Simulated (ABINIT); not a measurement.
# The band structure of KF

KF (space group Pm3̄m, No. 221); a = 3.259 Å. The plot shows bands calculated in ABINIT with the LDA functional (a plane-wave cutoff of 980 eV). Dots are the computed points. Zero is the top of the valence band.

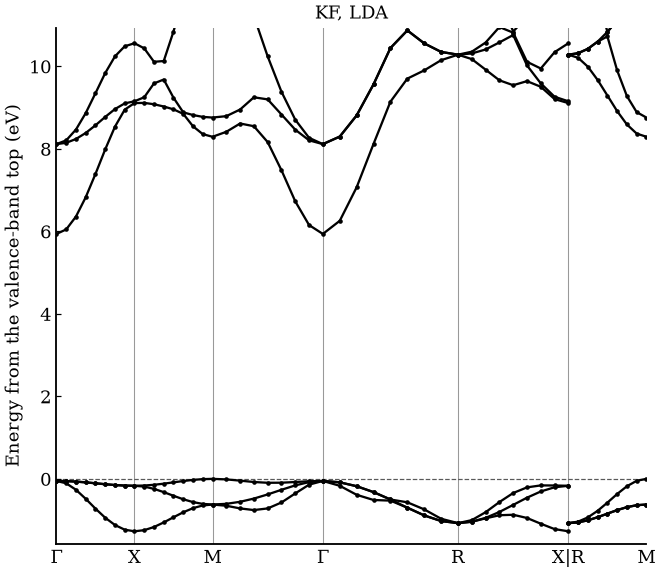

**Where on the path is the highest filled state?** At M.

**Where is the bottom of the conduction band?** At Γ.

**Is the gap on this path direct, and how large is it?** Indirect, 5.94 eV; the smallest vertical gap is 5.99 eV.

LDA as a rule gives too small a gap, so the measured one is probably larger. This is not the usual form of KF, which has the space group Fm3̄m.

Measured cost of this study's runs, whether or not they are used above (ABINIT, LDA, KF, 2 atoms, cutoff 36 Ha), all on 4 MPI ranks of Arm Neoverse V1, shared host:

| run | k-mesh | wall time |
| --- | --- | --- |
| SCF | 6×6×6 | 7 s |
| bands | – | 8.9 s |

Each time is that of one step. Some steps read the files of earlier runs, which need not all be listed here.
